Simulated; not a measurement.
**V_O (site 1) (−1) in a 88-atom cell of Sc2Si2O7 (C2/m)**

Aim: the structure, spin and electronic states of V_O (site 1) in Sc2Si2O7 (C2/m) with charge −1. The model is a cell of 88 host atoms with 1 O taken out.

Program: an electronic-structure code. Level of theory: plane-wave PAW DFT, PBEsol; relaxation and single points of a defect supercell at fixed charge in a uniform background. Results are calculated unless marked as measured.

## 1. The structure

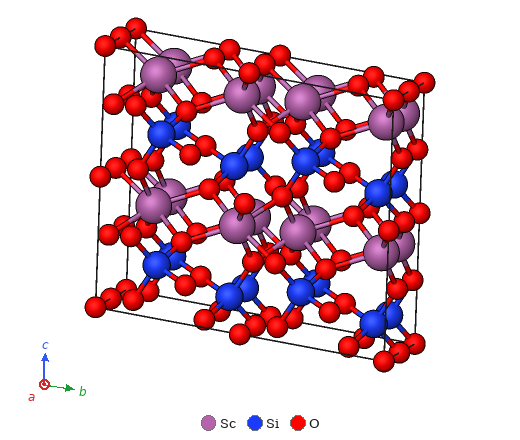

The cell as given, slightly off an axis (scandium purple, silicon blue, oxygen red). Bonds to atoms that aren't drawn are left out. Some periodic images of atoms are drawn too.

The cell holds 87 atoms: 16 Sc, 16 Si and 55 O. Cell: a = 10.679 Å, b = 10.679 Å, c = 9.390 Å, α = 97.6°, β = 97.6°, γ = 105.3°. It derives from Sc2Si2O7 (space group C2/m). Nearest the centre at fractional (0.539, 0.698, 0.606): Si80 at 1.64 Å, Sc35 at 2.07 Å, Sc78 at 2.17 Å, O27 at 2.56 Å, O85 at 2.63 Å, O86 at 2.69 Å, O83 at 2.70 Å, O87 at 2.74 Å. The cell carries charge −1.

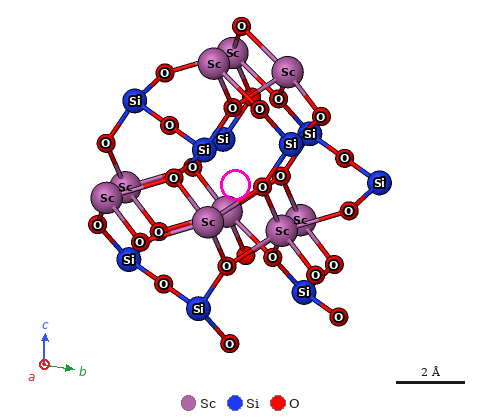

The atoms within 5 Å of the centre. A ring marks the centre wherever it is empty.

Structure file:

```xyz
87
Lattice="6.4794 -8.4892 -0.0015 6.4794 8.4892 -0.0015 -2.0569 0.0000 9.1623" Properties=species:S:1:pos:R:3 pbc="T T T"
Sc    3.2397    1.6168   -0.0007
Sc    3.2397   -1.6168   -0.0007
Si    1.0461    0.0000    1.8655
Si    4.4048    0.0000    2.7142
O     4.1369   -1.3483    3.6095
O     1.3140   -1.3483    0.9702
O     1.3140    1.3483    0.9702
O     4.1369    1.3483    3.6095
O    -0.5142    0.0000    2.2906
O     3.6212    0.0000    1.2753
O     1.8298    0.0000    3.3044
Sc    2.2112    1.6168    4.5804
Sc    2.2112   -1.6168    4.5804
Si    0.0176    0.0000    6.4466
Si    3.3764    0.0000    7.2953
O     3.1085   -1.3483    8.1906
O     0.2855   -1.3483    5.5514
O     0.2855    1.3483    5.5514
O     3.1085    1.3483    8.1906
O    -1.5427    0.0000    6.8717
O     2.5927    0.0000    5.8564
O     0.8013    0.0000    7.8855
Sc    6.4794    5.8614   -0.0015
Sc    6.4794    2.6279   -0.0015
Si    4.2858    4.2446    1.8647
Si    7.6445    4.2446    2.7135
O     7.3766    2.8964    3.6087
O     4.5537    2.8964    0.9695
O     4.5537    5.5929    0.9695
O     7.3766    5.5929    3.6087
O     2.7255    4.2446    2.2898
O     6.8609    4.2446    1.2745
O     5.0695    4.2446    3.3036
Sc    5.4509    5.8614    4.5797
Sc    5.4509    2.6279    4.5797
Si    3.2573    4.2446    6.4459
Si    6.6161    4.2446    7.2946
O     6.3482    2.8964    8.1899
O     3.5252    2.8964    5.5506
O     3.5252    5.5929    5.5506
O     6.3482    5.5929    8.1899
O     1.6970    4.2446    6.8710
O     5.8324    4.2446    5.8557
O     4.0410    4.2446    7.8848
Sc    6.4794   -2.6279   -0.0015
Sc    6.4794   -5.8614   -0.0015
Si    4.2858   -4.2446    1.8647
Si    7.6445   -4.2446    2.7135
O     7.3766   -5.5929    3.6087
O     4.5537   -5.5929    0.9695
O     4.5537   -2.8964    0.9695
O     7.3766   -2.8964    3.6087
O     2.7255   -4.2446    2.2898
O     6.8609   -4.2446    1.2745
O     5.0695   -4.2446    3.3036
Sc    5.4509   -2.6279    4.5797
Sc    5.4509   -5.8614    4.5797
Si    3.2573   -4.2446    6.4459
Si    6.6161   -4.2446    7.2946
O     6.3482   -5.5929    8.1899
O     3.5252   -5.5929    5.5506
O     3.5252   -2.8964    5.5506
O     6.3482   -2.8964    8.1899
O     1.6970   -4.2446    6.8710
O     5.8324   -4.2446    5.8557
O     4.0410   -4.2446    7.8848
Sc    9.7191    1.6168   -0.0022
Sc    9.7191   -1.6168   -0.0022
Si    7.5255    0.0000    1.8640
Si   10.8842    0.0000    2.7127
O    10.6164   -1.3483    3.6080
O     7.7934   -1.3483    0.9687
O     7.7934    1.3483    0.9687
O    10.6164    1.3483    3.6080
O     5.9652    0.0000    2.2891
O    10.1006    0.0000    1.2738
O     8.3092    0.0000    3.3029
Sc    8.6906    1.6168    4.5789
Sc    8.6906   -1.6168    4.5789
Si    6.4970    0.0000    6.4451
Si    9.8558    0.0000    7.2939
O     9.5879   -1.3483    8.1891
O     6.7649   -1.3483    5.5499
O     9.5879    1.3483    8.1891
O     4.9367    0.0000    6.8702
O     9.0721    0.0000    5.8550
O     7.2807    0.0000    7.8841
```

Screening for the image-charge correction: ε∞ = principal values (3.42, 3.63, 3.74), ε0 = principal values (9.15, 10.01, 12.25), computed on the host (DFPT, PBEsol).

The cell's shortest repeat is 9.4 Å.

The total moment is held at 1 μB.

## 2. Relaxing the atoms, PBEsol

Each atom starts 0.03 Å or so off its site in a random direction. Forces are taken at the zone centre alone. The cell holds 1 electron more than the neutral one, with a uniform background that keeps it neutral on the whole. The electron count is odd, so at least one spin is unpaired; this run locks the moment at 1 μB.

qm1_M1.relax/input.yaml

```yaml
crystal:
  lattice:
    - [3.23970323, -4.24461095, -0.00073811]
    - [3.23970323, 4.24461095, -0.00073811]
    - [-1.02847496, 0.0, 4.58114321]
  atoms:
    - { symbol: Sc, position: [0.30955155, 0.69044845, 0.0] }
    - { symbol: Sc, position: [0.69044845, 0.30955155, 0.0] }
    - { symbol: Si, position: [0.22609823, 0.22609823, 0.40727972] }
    - { symbol: Si, position: [0.77390177, 0.77390177, 0.59272028] }
    - { symbol: O, position: [0.92239683, 0.60475754, 0.78813992] }
    - { symbol: O, position: [0.39524246, 0.07760317, 0.21186008] }
    - { symbol: O, position: [0.07760317, 0.39524246, 0.21186008] }
    - { symbol: O, position: [0.60475754, 0.92239683, 0.78813992] }
    - { symbol: O, position: [0.0, 0.0, 0.5] }
    - { symbol: O, position: [0.60309076, 0.60309076, 0.27857104] }
    - { symbol: O, position: [0.39690924, 0.39690924, 0.72142896] }
  supercell: [2, 2, 2]
  defects: [{ vacancy: 83 }]
total_charge: -1
basis:
  ecutwfc: 420
  xc_grid: 2
hamiltonian:
  xc: pbesol
kpoints:
  mp_grid: { grid: [1, 1, 1] }
magnetization:
  spin_polarized: true
  initial_magnetization: 1
  spin_locking: { lock_magnetization: hard }
scf:
  occupations: { method: fixed }
  max_iter: 100
output:
  forces: true
  charged_corrections:
    epsilon: [[3.73, 0.0, 0.05], [0.0, 3.63, 0.0], [0.05, 0.0, 3.43]]
    static_epsilon: [[12.14, 0.0, -0.56], [0.0, 10.01, 0.0], [-0.56, 0.0, 9.26]]
relax:
  f_tol: 0.02
  max_steps: 80
  random_displacement: { amplitude: 0.03, seed: 1103 }
checkpoint:
  write: "../qm1_M1.relax.run"
  compress: false
  write_wavefunctions: true
  write_every: 100000
```

The run is started by

```console
dft run input.yaml --threads 4 --pin off --max-ram 6594MiB --backend cpu --events-out ev --progress --plain --runs-dir out
```

Numbers of over 12 decimals in the logs are rounded to 6 here.

What it wrote:

```text
[... repeated set-up lines and file paths are left out, and long positions are rounded to six places ...]
Engine: dft, aarch64-unknown-linux-gnu
Pseudopotentials: kind: paw
Pseudopotential: Sc, paw, valence charge 11, recommended cutoff 420 eV (normal), Sc.paw
Pseudopotential: Si, paw, valence charge 4, recommended cutoff 420 eV (normal), Si.paw
Pseudopotential: O, paw, valence charge 6, recommended cutoff 420 eV (normal), O.paw
Functional definition: PBEsol
  exchange = pbesol_x
  correlation = pbesol_c
Crystal: 87 atoms, lattice volume = 1007.894 Å³
Basis set: ecut = 420 eV, 19713 PW (Γ), exchange–correlation on 144×144×128 points (8 copies of the dense FFT grid, shifted against one another)
Bands: 373, of which v1, the nominal top of the filled ones, is band 286 counted from 1 (285 counted from 0)
Symmetry: 1 space group operations
k-points: 1
Non-local potential: Sc, projectors of the file, l = 0: 3, l = 1: 2, l = 2: 3, l = 3: 1
Non-local potential: Si, projectors of the file, l = 0: 2, l = 1: 2, l = 2: 2
Non-local potential: O, projectors of the file, l = 0: 2, l = 1: 2, l = 2: 1
PAW form: soft (Blöchl's): semilocal exchange-correlation on the pseudo side does not see the compensation charge
PAW frozen core: Sc, regenerated for the run's functional, and the local potential with it (the file was generated under x = pbe(κ = 0.804, μ = 0.219515), c = pbe(β = 0.066725))
PAW frozen core: Si, regenerated for the run's functional, and the local potential with it (the file was generated under x = pbe(κ = 0.804, μ = 0.219515), c = pbe(β = 0.066725))
PAW frozen core: O, regenerated for the run's functional, and the local potential with it (the file was generated under x = pbe(κ = 0.804, μ = 0.219515), c = pbe(β = 0.066725))
PAW one-centre angular grid: Sc, 590 points (default); XC on 64 Gauss nodes
PAW one-centre angular grid: Si, 110 points (default); XC on 64 Gauss nodes
PAW one-centre angular grid: O, 110 points (default); XC on 64 Gauss nodes
Initial density: superposition of atomic densities (chi_scale 0.1, normalization cell, long waves kept (reshape's long-wave potential 0.24 eV rms))
Starting moments: Σ|m| = 1 μB on 87 of 87 sites
Initial wavefunctions: pseudopotential atomic-orbital guess
Functional: x = pbesol(κ = 0.804, μ = 0.123457), c = pbesol(β = 0.046)
SCF iter   1: F=—  HF=-74728.045049 eV  |F-HF|=—  |Δ(HF+E_count)|=         —  Δρ=4.17e-2 (↑4.17e-2 ↓3.98e-2)  dr2=1.01e2  dr2_m=2.56e-1  M=1.000 μB ∫|m|=1.058 μB  β_m=0.30  ethr=3.10e-3  ⟨swp⟩=4.0  Hψ=2234  notcnv=0  defer=168
preconditioner: auto → Resta (q_TF=auto, 2.482 Å⁻¹)  ε∞=5.7  [insulator: Δε(μ)=0.118 eV  Ē_g=11.330 eV  n_scr=258 (ndim 8)  ℏωp=24.6 eV  f_vac=0.000  ε∞_Penn≈5.7]
spin=Collinear: Resta preconditioning applied to the charge; magnetization (m = ρ↑ − ρ↓) channel mixes plain (no charge-response kernel on spin).
SCF iter   2: F=—  HF=-74710.893332 eV  |F-HF|=—  |Δ(HF+E_count)|=    1.72e1  Δρ=2.67e-2 (↑2.67e-2 ↓2.60e-2)  dr2=4.33e1  dr2_m=6.20e-2  M=1.000 μB ∫|m|=1.036 μB  β_m=0.51  ethr=3.10e-3  ⟨swp⟩=3.0  Hψ=1322  notcnv=0  defer=167
SCF iter   3: F=—  HF=-74701.338129 eV  |F-HF|=—  |Δ(HF+E_count)|=    9.56e0  Δρ=2.23e-2 (↑2.23e-2 ↓1.08e-2)  dr2=1.74e1  dr2_m=6.45e-1  M=1.000 μB ∫|m|=1.200 μB  β_m=0.47  ethr=3.10e-3  ⟨swp⟩=3.5  Hψ=1630  notcnv=0  defer=170
SCF iter   4: F=—  HF=-74699.361806 eV  |F-HF|=—  |Δ(HF+E_count)|=    1.98e0  Δρ=1.01e-2 (↑1.01e-2 ↓5.76e-3)  dr2=3.17e0  dr2_m=1.38e-1  M=1.000 μB ∫|m|=1.096 μB  β_m=0.51  ethr=3.05e-3  ⟨swp⟩=3.5  Hψ=1916  notcnv=0  defer=170
SCF iter   5: F=—  HF=-74699.300681 eV  |F-HF|=—  |Δ(HF+E_count)|=   6.11e-2  Δρ=6.13e-3 (↑6.13e-3 ↓3.17e-3)  dr2=1.15e0  dr2_m=5.87e-2  M=1.000 μB ∫|m|=1.117 μB  β_m=0.52  ethr=5.54e-4  ⟨swp⟩=4.5  Hψ=1615  notcnv=0  defer=171
SCF iter   6: F=—  HF=-74699.235840 eV  |F-HF|=—  |Δ(HF+E_count)|=   6.48e-2  Δρ=3.70e-3 (↑3.70e-3 ↓1.67e-3)  dr2=4.22e-1  dr2_m=2.33e-2  M=1.000 μB ∫|m|=1.130 μB  β_m=0.63  ethr=2.02e-4  ⟨swp⟩=5.0  Hψ=1156  notcnv=0  defer=171
SCF iter   7: F=—  HF=-74699.226002 eV  |F-HF|=—  |Δ(HF+E_count)|=   9.84e-3  Δρ=2.11e-3 (↑2.11e-3 ↓6.81e-4)  dr2=1.30e-1  dr2_m=8.58e-3  M=1.000 μB ∫|m|=1.143 μB  β_m=0.77  ethr=7.39e-5  ⟨swp⟩=3.5  Hψ=997  notcnv=0  defer=171
SCF iter   8: F=—  HF=-74699.226682 eV  |F-HF|=—  |Δ(HF+E_count)|=   6.80e-4  Δρ=7.92e-4 (↑7.92e-4 ↓3.61e-4)  dr2=1.35e-2  dr2_m=1.12e-3  M=1.000 μB ∫|m|=1.149 μB  β_m=0.79  ethr=2.27e-5  ⟨swp⟩=5.0  Hψ=1164  notcnv=0  defer=171
SCF iter   9: F=—  HF=-74699.228226 eV  |F-HF|=—  |Δ(HF+E_count)|=   1.54e-3  Δρ=2.84e-4 (↑2.84e-4 ↓1.73e-4)  dr2=1.62e-3  dr2_m=1.25e-4  M=1.000 μB ∫|m|=1.150 μB  β_m=0.81  ethr=2.36e-6  ⟨swp⟩=3.5  Hψ=1253  notcnv=0  defer=171
SCF iter  10: F=—  HF=-74699.230429 eV  |F-HF|=—  |Δ(HF+E_count)|=   2.20e-3  Δρ=1.86e-4 (↑1.86e-4 ↓7.53e-5)  dr2=9.84e-4  dr2_m=6.13e-5  M=1.000 μB ∫|m|=1.149 μB  β_m=0.81  ethr=2.83e-7  ⟨swp⟩=2.0  Hψ=1321  notcnv=0  defer=171
SCF iter  11: F=—  HF=-74699.230394 eV  |F-HF|=—  |Δ(HF+E_count)|=   3.51e-5  Δρ=7.98e-5 (↑7.98e-5 ↓4.78e-5)  dr2=1.93e-4  dr2_m=9.01e-6  M=1.000 μB ∫|m|=1.149 μB  β_m=0.72  ethr=1.72e-7  ⟨swp⟩=3.0  Hψ=1028  notcnv=0  defer=171
SCF iter  12: F=—  HF=-74699.230382 eV  |F-HF|=—  |Δ(HF+E_count)|=   1.18e-5  Δρ=2.77e-5 (↑2.77e-5 ↓1.52e-5)  dr2=2.45e-5  dr2_m=1.21e-6  M=1.000 μB ∫|m|=1.149 μB  β_m=0.73  ethr=3.39e-8  ⟨swp⟩=2.0  Hψ=994  notcnv=0  defer=171
SCF iter  13: F=—  HF=-74699.230386 eV  |F-HF|=—  |Δ(HF+E_count)|=   3.50e-6  Δρ=1.14e-5 (↑1.14e-5 ↓7.06e-6)  dr2=5.18e-6  dr2_m=1.67e-7  M=1.000 μB ∫|m|=1.149 μB  β_m=0.77  ethr=1.75e-9  ⟨swp⟩=4.0  Hψ=1899  notcnv=0
SCF iter  14: F=-74699.230387 eV  HF=-74699.230387 eV  |F-HF|=3.22e-8  |Δ(HF+E_count)|=   1.03e-6  Δρ=3.62e-6 (↑3.62e-6 ↓2.81e-6)  dr2=5.94e-7  dr2_m=1.53e-8  M=1.000 μB ∫|m|=1.149 μB  ethr=9.08e-10  ⟨swp⟩=3.0  Hψ=1328  notcnv=0
SCF 1 converged in 14 iterations: F = -74699.230387 eV  dr2 = 5.94e-7
  greatest PAW one-centre occupation: 0.998 electrons in one spin orbital (limit 2), on the Sc atom at site 0 (counted from 0), in its partial waves of l = 0
relax step   1: F+E_penalty+E_count = -74699.23038651 eV  Δ(F+E_penalty+E_count) = +0.000e0 eV  max|allowed force component| = 3.016e0 eV/Å  Δτ_max = 0.0000 Å  (14 SCF iters, dr2 threshold 1.00e-5 eV, accepted)
[... the SCF cycles and remarks between the steps are left out from here to the last step ...]
relax step   2: F+E_penalty+E_count = -74700.05934197 eV  Δ(F+E_penalty+E_count) = -8.290e-1 eV  max|allowed force component| = 1.487e0 eV/Å  Δτ_max = 0.1900 Å  (7 SCF iters, dr2 threshold 1.00e-4 eV, accepted)
relax step   3: F+E_penalty+E_count = -74700.49519326 eV  Δ(F+E_penalty+E_count) = -4.359e-1 eV  max|allowed force component| = 2.434e-1 eV/Å  Δτ_max = 0.1124 Å  (7 SCF iters, dr2 threshold 1.00e-4 eV, accepted)
relax step   4: F+E_penalty+E_count = -74700.38946484 eV  Δ(F+E_penalty+E_count) = +1.057e-1 eV  max|allowed force component| = 5.833e-1 eV/Å  Δτ_max = 0.1469 Å  (9 SCF iters, dr2 threshold 3.70e-6 eV, rejected (line search))
relax step   5: F+E_penalty+E_count = -74700.51271002 eV  Δ(F+E_penalty+E_count) = -1.752e-2 eV  max|allowed force component| = 3.095e-2 eV/Å  Δτ_max = 0.0366 Å  (11 SCF iters, accepted)
relax step   6: F+E_penalty+E_count = -74700.51363345 eV  Δ(F+E_penalty+E_count) = -9.234e-4 eV  max|allowed force component| = 2.314e-2 eV/Å  Δτ_max = 0.0157 Å  (7 SCF iters, accepted)
SCF iter   1: F=—  HF=-74700.512199 eV  |F-HF|=—  |Δ(HF+E_count)|=         —  Δρ=3.04e-4 (↑3.04e-4 ↓2.88e-4)  dr2=2.35e-3  dr2_m=2.60e-5  M=1.000 μB ∫|m|=1.145 μB  β_m=0.30  ethr=4.06e-6  ⟨swp⟩=5.0  Hψ=1685  notcnv=0  defer=171
SCF iter   2: F=—  HF=-74700.511926 eV  |F-HF|=—  |Δ(HF+E_count)|=   2.74e-4  Δρ=2.10e-4 (↑2.09e-4 ↓2.10e-4)  dr2=1.10e-3  dr2_m=1.66e-6  M=1.000 μB ∫|m|=1.145 μB  β_m=0.56  ethr=4.12e-7  ⟨swp⟩=1.0  Hψ=764  notcnv=0  defer=171
SCF iter   3: F=—  HF=-74700.511762 eV  |F-HF|=—  |Δ(HF+E_count)|=   1.64e-4  Δρ=1.86e-4 (↑1.86e-4 ↓6.67e-5)  dr2=1.01e-3  dr2_m=6.12e-5  M=1.000 μB ∫|m|=1.145 μB  β_m=0.48  ethr=1.92e-7  ⟨swp⟩=2.0  Hψ=1130  notcnv=0  defer=164
SCF iter   4: F=—  HF=-74700.511694 eV  |F-HF|=—  |Δ(HF+E_count)|=   6.84e-5  Δρ=2.44e-5 (↑2.44e-5 ↓2.04e-5)  dr2=1.78e-5  dr2_m=4.11e-7  M=1.000 μB ∫|m|=1.145 μB  β_m=0.53  ethr=1.77e-7  ⟨swp⟩=2.0  Hψ=1129  notcnv=0  defer=164
SCF iter   5: F=—  HF=-74700.513583 eV  |F-HF|=—  |Δ(HF+E_count)|=   1.89e-3  Δρ=1.04e-5 (↑1.04e-5 ↓1.03e-5)  dr2=2.98e-6  dr2_m=9.90e-9  M=1.000 μB ∫|m|=1.145 μB  β_m=0.67  ethr=3.11e-9  ⟨swp⟩=2.0  Hψ=984  notcnv=0  defer=161
SCF iter   6: F=—  HF=-74700.513584 eV  |F-HF|=—  |Δ(HF+E_count)|=   1.26e-6  Δρ=3.41e-6 (↑3.41e-6 ↓3.29e-6)  dr2=4.04e-7  dr2_m=1.99e-9  M=1.000 μB ∫|m|=1.145 μB  β_m=0.70  ethr=5.22e-10  ⟨swp⟩=2.0  Hψ=1014  notcnv=0  defer=161
SCF iter   7: F=-74700.513584 eV  HF=-74700.513584 eV  |F-HF|=2.02e-8  |Δ(HF+E_count)|=   1.86e-7  Δρ=1.18e-6 (↑1.18e-6 ↓1.08e-6)  dr2=5.16e-8  dr2_m=4.17e-10  M=1.000 μB ∫|m|=1.145 μB  ethr=1.75e-11  ⟨swp⟩=4.0  Hψ=1809  notcnv=0
SCF 7 converged in 7 iterations: F = -74700.513584 eV  dr2 = 5.16e-8
relax step   7: F+E_penalty+E_count = -74700.51358414 eV  Δ(F+E_penalty+E_count) = +4.931e-5 eV  max|allowed force component| = 1.905e-2 eV/Å  Δτ_max = 0.0225 Å  (7 SCF iters, accepted)
NSCF: frozen V_eff on 1 k-points
the band table was solved once a step of the walk had ended and its energy, with any forces and stress, was formed, with the checks that follow a solve (3263 applications of the Hamiltonian). They found nothing against the state; [...]
SCF converged after 7 iterations
Stability checked in part: among states of this total moment the steps that led to this state did not find it unstable. No probe was made; neither looks for a lower state of another moment (fixed_total_moment; see scf.lower_state_search)
Magnetization: 1.0000 μB (286.0000 up, 285.0000 down)
Absolute magnetization: 1.1436 μB (∫|ρ↑−ρ↓|, with the PAW one-centre terms)
Spin contamination: 0.0006 ħ² per cell (⟨S²⟩ above its minimum at these occupations)
Per-site moments (μB) at R_I (Å): [(0.029817, 0.856712), (0.026857, 0.854885), (0.000405675, 0.667474), [... 84 left out ...]
Free energy (F): -74700.513584 eV
Harris-Foulkes:  -74700.513584 eV  (|F-HF|=2.02e-8)
Internal energy: -74700.513584 eV  (E = F + TS)
E sigma→0 (E₀):  -74700.513584 eV
Fermi energy:    10.463069 (↑ 10.463069, ↓ 7.741589) eV
--- Per-component energies (eV) ---
  E_band       = -3280.097238
  E_kinetic    = 14681.016105
  E_local      = -36129.359720  (includes V_loc(G=0)·N_el)
  E_nonlocal   = 4320.630395
  E_hartree    = 12877.164802
  E_xc         = -6608.528409
  E_vxc        = -8045.564367  (∫ρ·V_xc dr)
  E_paw        = -31286.560765  (= ΣΔE_a)
  E_vpaw       = -3861.288336  (= ΣTr[D̂ρ^β])
  E_aug_tail   = 0.139217  (compensation charges beyond the density's cutoff)
  E_ewald      = -32559.525415
  E_core_change = 4.510206  (= ΣΔE_core)
  E_smearing   = -0.000000  (= −TS)
  E_closure    = -0.000000  (closes the sum)
  E_deformation_potential = -15.982812  (in the stress; not in F)
  Σ components = -74700.513584   (vs F -74700.513584, Δ=0.00e0)
--- Forces (eV/Å), atoms counted from 1 ---
  atom   1  Sc     0.00158605    -0.00309251     0.00086206
  atom   2  Sc    -0.00325600    -0.00062369    -0.00195352
  [... 24 atoms left out ...]
  atom  27  O      0.00239080    -0.00353134     0.00726784
  [... 7 atoms left out ...]
  atom  35  Sc    -0.00760438    -0.01475319    -0.00399526
  [... 7 atoms left out ...]
  atom  43  O      0.00277498    -0.00689201     0.00350797
  [... 33 atoms left out ...]
  atom  77  O     -0.00309186     0.00861187     0.00222642
  atom  78  Sc     0.01381787     0.00305958    -0.00637337
  [... 1 atom left out ...]
  atom  80  Si    -0.00692949    -0.00537456     0.00475492
  [... 2 atoms left out ...]
  atom  83  O     -0.00881156     0.01853771     0.00448059
  [... 1 atom left out ...]
  atom  85  O      0.00266333     0.00956908     0.00467320
  atom  86  O     -0.01095716     0.00245861    -0.00669286
  atom  87  O     -0.00515013     0.00427145    -0.00789621
  max |Σ_I F_I| component: 2.23e-5 eV/Å
--- Charged-cell corrections in eV (Makov–Payne, q = -1.000 e, ε = [[12.140, 0.000, -0.560], [0.000, 10.010, 0.000], [-0.560, 0.000, 9.260]]) ---
  F (periodic)     = -74700.513584  (uncorrected; the corrections below are reported, never added to it)
  E_corr1          = +0.197349  (monopole, q²α_M/2ε̄L, of the cell on which ε is isotropic)
  F Makov-Payne    = -74700.316235  (F + E_corr1; no measured alignment; for a localised charge, not one spread in a band: unchecked)
  no potential alignment in this run, which stands beside a crystal: run the host's input off dft write-host-input, and read the two finished runs by dft place-levels (neither reads a slab, a wire or a sheet, whose cell leaves a vacuum)
--- Band table (eV) ---
  k-point 0 ↑: bands = ["-41.0434", "-40.9761", "-40.9686", "-40.9683", [... 365 left out ...] "14.4061", "14.4683", "14.5159", "14.6817"]
  k-point 0 ↓: bands = ["-41.0084", "-40.9323", "-40.9304", "-40.9265", [... 365 left out ...] "14.4238", "14.4869", "14.5418", "14.6986"]
--- Relaxed structure (7 steps of the walk, 6 accepted, 0 SCFs on fresh bases) ---
  F+E_penalty+E_count = -74700.51358414 eV   max|allowed force component| = 1.905e-2 eV/Å
  atoms:
    - { symbol: Sc, position: [0.155660, 0.345090, -0.000153] }
    - { symbol: Sc, position: [0.344618, 0.154695, -0.000531] }
    [... 24 atoms left out ...]
    - { symbol: O, position: [0.462886, 0.798310, 0.402781] }
    [... 7 atoms left out ...]
    - { symbol: Sc, position: [0.342890, 0.651766, 0.501731] }
    [... 7 atoms left out ...]
    - { symbol: O, position: [0.302537, 0.800764, 0.641416] }
    [... 33 atoms left out ...]
    - { symbol: O, position: [0.697951, 0.698462, 0.359510] }
    - { symbol: Sc, position: [0.661585, 0.850916, 0.494600] }
    [... 1 atom left out ...]
    - { symbol: Si, position: [0.600509, 0.623766, 0.689370] }
    [... 2 atoms left out ...]
    - { symbol: O, position: [0.693795, 0.543345, 0.602227] }
    [... 1 atom left out ...]
    - { symbol: O, position: [0.503125, 0.501149, 0.751224] }
    - { symbol: O, position: [0.799661, 0.805811, 0.637696] }
    - { symbol: O, position: [0.695025, 0.701810, 0.854244] }
```

Elapsed: 2.2 min, on 4 threads of Arm Neoverse V2, shared host; peak memory 2.3 GiB.

[end of part 1 of 2]

[Logs are printed without paths, hosts, clocks, repeated set-up lines and the standing remarks that a program may print on its own settings, such as how far it seeks lower states.]

[Hosts, paths, dates, database ids (printed as entryN), source tags and the programs' standing remarks are cut or masked in the printed files.]

[A defect's name tells the site on which it was built; relaxed atoms can leave that site.]

[For some hosts the program warned that the k-mesh of the response run may be too coarse for force constants and the static dielectric constant; such warnings are not shown here.]
